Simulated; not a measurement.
## Run report: BaGaGeH, field-gradient calculation

System: BaGaGeH (P3m1, 4 atoms in the cell).
Method: DFT, PBEsol, PAW with the program's default frozen-core files, scalar-relativistic, no spin polarisation.

The structure derives from an entry of the Crystallography Open Database. It belongs to a series of runs on one base structure; here: equal xx and yy strain of -2 %, PAW files.

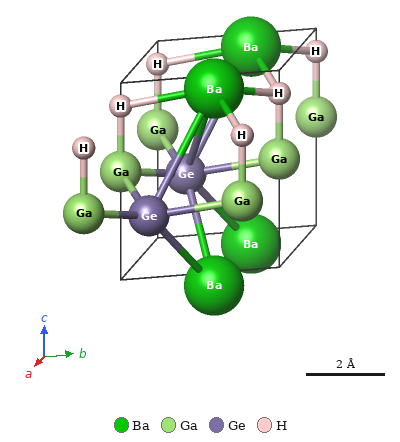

Figure 1. The structure (ball-and-stick view of the cell of the calculation, repeated 2 × 1 × 1, seen slightly off an axis). An atom can appear more than once, as a periodic image.

**Input**
```yaml
crystal:
  lattice:
    - [4.2882823188, 0.0, 0.0]
    - [-2.1441411594, 3.7137614267, 0.0]
    - [0.0, 0.0, 5.2687]
  atoms:
    - { symbol: Ba, position: [0.3333333333, 0.6666666667, 0.0] }
    - { symbol: Ga, position: [0.0, 0.0, 0.5506] }
    - { symbol: Ge, position: [0.6666666667, 0.3333333333, 0.4463] }
    - { symbol: H, position: [0.0, 0.0, 0.883] }
kpoints:
  mp_grid: { grid: [8, 8, 6] }
scf:
  occupations: { method: fermi_dirac, width: 0.02 }
hamiltonian:
  xc: pbesol
  pseudopotentials: { kind: paw }
output:
  forces: true
  stress: true
  eigenvalues: true
  efg: { contact_densities: true }
```

Run on 1 thread of Arm Neoverse V1, 112 GiB of memory available, shared host.

Launch command:
```bash
dft run input.yaml --threads 1 --pin off --max-ram 4096MiB --backend cpu --events-out ev --progress --plain --runs-dir out
```

**Log**
```
Ba: output.efg is read without spin–orbit coupling, which moves field gradients at and beside such atoms by some per cent and up to a factor of two; PAW files take it under magnetization.noncollinear and magnetization.spin_orbit
Engine: dft, aarch64-unknown-linux-gnu
Pseudopotentials: kind: paw
Pseudopotential: Ba, paw, valence charge 10, recommended cutoff 420 eV (normal), Ba.paw
Pseudopotential: Ga, paw, valence charge 13, recommended cutoff 420 eV (normal), Ga.paw
Pseudopotential: Ge, paw, valence charge 14, recommended cutoff 420 eV (normal), Ge.paw
Pseudopotential: H, paw, valence charge 1, recommended cutoff 420 eV (normal), H.paw
Functional definition: PBEsol
  exchange = pbesol_x
  correlation = pbesol_c
Crystal: 4 atoms, lattice volume = 83.908 Å³
Basis set: ecut = 420 eV, 1607 PW (Γ), exchange–correlation on 60×60×72 points (8 copies of the dense FFT grid, shifted against one another)
Bands: 23, of which v1, the nominal top of the filled ones, is band 19 counted from 1 (18 counted from 0)
Symmetry: 6 space group operations
Space group: P3m1 (ITA 156), of the structure as read, at distance tolerance 4.4e-5 Å
k-points: 50 of 384 (time reversal used)
Non-local potential: Ba, projectors of the file, l = 0: 3, l = 1: 2, l = 2: 2, l = 3: 2
Non-local potential: Ga, projectors of the file, l = 0: 2, l = 1: 2, l = 2: 3, l = 3: 1
Non-local potential: Ge, projectors of the file, l = 0: 2, l = 1: 2, l = 2: 3, l = 3: 1
Non-local potential: H, projectors of the file, l = 0: 2, l = 1: 1
PAW form: soft (Blöchl's): semilocal exchange-correlation on the pseudo side does not see the compensation charge
PAW frozen core: Ba, regenerated for the run's functional, and the local potential with it (the file was generated under x = pbe(κ = 0.804, μ = 0.2195149727645171), c = pbe(β = 0.06672455060314922))
PAW frozen core: Ga, regenerated for the run's functional, and the local potential with it (the file was generated under x = pbe(κ = 0.804, μ = 0.2195149727645171), c = pbe(β = 0.06672455060314922))
PAW frozen core: Ge, regenerated for the run's functional, and the local potential with it (the file was generated under x = pbe(κ = 0.804, μ = 0.2195149727645171), c = pbe(β = 0.06672455060314922))
PAW one-centre angular grid: Ba, 194 points (default); XC on 64 Gauss nodes
PAW one-centre angular grid: Ga, 590 points (default); XC on 64 Gauss nodes
PAW one-centre angular grid: Ge, 590 points (default); XC on 64 Gauss nodes
PAW one-centre angular grid: H, 110 points (default); XC on 64 Gauss nodes
Initial density: superposition of atomic densities (neutral atoms: chi_scale 0, normalization atom), corrected by the library's trained network
Initial wavefunctions: pseudopotential atomic-orbital guess
Functional: x = pbesol(κ = 0.804, μ = 0.12345679012345678), c = pbesol(β = 0.046)
SCF iter   1: F=—  HF=-13877.161919 eV  |F-HF|=—  |Δ(HF+E_count)|=         —  Δρ=4.49e-3  dr2=1.62e-2  ethr=1.77e-3  ⟨swp⟩=8.0  Hψ=6050  notcnv=0
preconditioner: auto → Resta (q_TF=auto, 2.391 Å⁻¹)  ε∞=3.1  [insulator: Δε(μ)=0.289 eV  Ē_g=16.684 eV  σ=0.020 eV  W_gap=1.00  n_scr=22 (ndim 8)  ℏωp=24.3 eV  f_vac=0.000  D(μ)=0.00/eV (n_scr^D=0)  ε∞_Penn≈3.1]
SCF iter   2: F=—  HF=-13877.156422 eV  |F-HF|=—  |Δ(HF+E_count)|=   5.50e-3  Δρ=2.16e-3  dr2=4.21e-3  ethr=4.25e-5  ⟨swp⟩=2.0  Hψ=1920  notcnv=0
SCF iter   3: F=—  HF=-13877.155415 eV  |F-HF|=—  |Δ(HF+E_count)|=   1.01e-3  Δρ=3.07e-4  dr2=9.62e-5  ethr=1.11e-5  ⟨swp⟩=2.1  Hψ=1604  notcnv=0
SCF iter   4: F=—  HF=-13877.155422 eV  |F-HF|=—  |Δ(HF+E_count)|=   7.24e-6  Δρ=1.03e-4  dr2=1.22e-5  ethr=2.53e-7  ⟨swp⟩=2.2  Hψ=1938  notcnv=0
SCF iter   5: F=—  HF=-13877.155426 eV  |F-HF|=—  |Δ(HF+E_count)|=   4.06e-6  Δρ=6.08e-5  dr2=2.60e-6  ethr=3.22e-8  ⟨swp⟩=2.0  Hψ=2051  notcnv=0
SCF iter   6: F=—  HF=-13877.155424 eV  |F-HF|=—  |Δ(HF+E_count)|=   2.43e-6  Δρ=1.45e-5  dr2=1.74e-7  ethr=6.83e-9  ⟨swp⟩=2.0  Hψ=2050  notcnv=0
SCF iter   7: F=-13877.155424 eV  HF=-13877.155424 eV  |F-HF|=8.65e-8  |Δ(HF+E_count)|=   5.78e-8  Δρ=7.54e-6  dr2=3.67e-8  ethr=2.63e-10  ⟨swp⟩=5.5  Hψ=5287  notcnv=0
SCF 1 converged in 7 iterations: F = -13877.155424 eV  dr2 = 3.67e-8
  greatest PAW one-centre occupation: 0.998 electrons in one spin orbital (limit 2), on the Ge atom at site 2 (counted from 0), in its partial waves of l = 2
SCF converged after 7 iterations
Free energy (F): -13877.155424 eV
Harris-Foulkes:  -13877.155424 eV  (|F-HF|=8.65e-8)
Internal energy: -13877.155422 eV  (E = F + TS)
E sigma→0 (E₀):  -13877.155423 eV
Entropy (-TS):   -0.000002 eV (-0.000 meV/atom)
Fermi energy:    8.824259 eV
--- Per-component energies (eV) ---
  E_band       = -224.643714
  E_kinetic    = 410.441005
  E_local      = -5124.579934  (includes V_loc(G=0)·N_el)
  E_nonlocal   = 904.111394
  E_hartree    = 2308.384439
  E_xc         = -320.356952
  E_vxc        = -271.522618  (∫ρ·V_xc dr)
  E_paw        = -9068.163036  (= ΣΔE_a)
  E_vpaw       = -759.846226  (= ΣTr[D̂ρ^β])
  E_aug_tail   = -0.000996  (compensation charges beyond the density's cutoff)
  E_ewald      = -2988.923690
  E_core_change = 1.932347  (= ΣΔE_core)
  E_smearing   = -0.000002  (= −TS)
  E_closure    = 0.000000  (closes the sum)
  Σ components = -13877.155424   (vs F -13877.155424, Δ=0.00e0)
--- Forces (eV/Å), atoms counted from 1 ---
  atom   1  Ba    -0.00000000     0.00000000    -0.00039893
  atom   2  Ga     0.00000000    -0.00000000    -0.01805052
  atom   3  Ge    -0.00000000     0.00000000     0.05341180
  atom   4  H     -0.00000000     0.00000000    -0.03496855
  max |Σ_I F_I| component: 6.20e-6 eV/Å
--- Stress (GPa, compression-positive) ---
       -0.189708      -0.000000       0.000000
        0.000000      -0.189708      -0.000000
        0.000000      -0.000000      -1.983903
  P = ⅓ Tr σ = -0.7878 GPa (-7.878 kbar)
--- PAW observables at the nuclei: V_zz in 10²¹ V/m², potentials from the cell's mean, atoms counted from 1 ---
  atom   1  Ba V_zz =    +4.615533   η = 0.0000   by run symmetry: allowed
            electrostatic potential = -9623.569092 V   contact ρ = 2062640.063192 e/Å³
  atom   2  Ga V_zz =    +3.438629   η = 0.0000   by run symmetry: allowed
            electrostatic potential = -4132.393108 V   contact ρ = 187051.966742 e/Å³
  atom   3  Ge V_zz =    -6.824667   η = 0.0000   by run symmetry: allowed
            electrostatic potential = -4323.372499 V   contact ρ = 209850.218864 e/Å³
  atom   4  H  V_zz =    +0.328848   η = 0.0000   by run symmetry: allowed
            electrostatic potential = -44.600656 V   contact ρ = 2.722210 e/Å³
--- Band table (eV; the first three rows and the last of 50) ---
  k-point 0: bands = ["-18.7663", "-15.0349", "-15.0349", "-14.9804", "-14.9804", "-14.9698", "-6.0231", "-5.9605", "-5.9605", "-5.9218", "-5.9218", "-4.1779", "-3.7483", "-3.7483", "-1.2876", "4.1555", "7.3755", "8.2334", "8.2334", "9.2901", "12.1050", "12.1050", "12.7555"]
  k-point 1: bands = ["-18.7655", "-15.0349", "-15.0349", "-14.9804", "-14.9804", "-14.9698", "-6.0222", "-5.9603", "-5.9603", "-5.9221", "-5.9221", "-4.2713", "-3.7463", "-3.7463", "-1.0765", "3.8744", "7.5975", "8.3212", "8.3212", "9.3232", "11.4822", "11.4822", "12.0922"]
  k-point 2: bands = ["-18.7640", "-15.0349", "-15.0349", "-14.9805", "-14.9805", "-14.9698", "-6.0204", "-5.9600", "-5.9600", "-5.9229", "-5.9229", "-4.4348", "-3.7425", "-3.7425", "-0.6379", "3.3219", "8.1117", "8.5340", "8.5340", "9.2637", "10.8045", "10.8045", "11.4350"]
  k-point 49: bands = ["-18.7017", "-15.0348", "-15.0334", "-14.9814", "-14.9802", "-14.9675", "-6.0039", "-5.9787", "-5.9497", "-5.9333", "-5.9166", "-4.3692", "-4.1031", "-4.0824", "0.7656", "1.9344", "5.3493", "6.2505", "7.9775", "11.9009", "12.0135", "12.6432", "13.0010"]
```

**Key numbers**

| quantity | value |
| --- | --- |
| outcome | converged |
| space group (tolerance 0.01 Å) | P3m1 (156) |
| electrons treated | 38 |
| free energy | −13877.1554 eV |
| Fermi energy | 8.824 eV |
| pressure | −0.79 GPa |
| field gradient V_zz (10²¹ V/m²) | Ba 4.62, Ga 3.44, Ge −6.82, H 0.33 |
| largest force (length of the vector) | 0.053 eV/Å |
| wall time | 15 s |
| peak memory | 0.45 GiB |

**Remarks**

Warnings of the run: the field gradients leave out spin–orbit coupling.
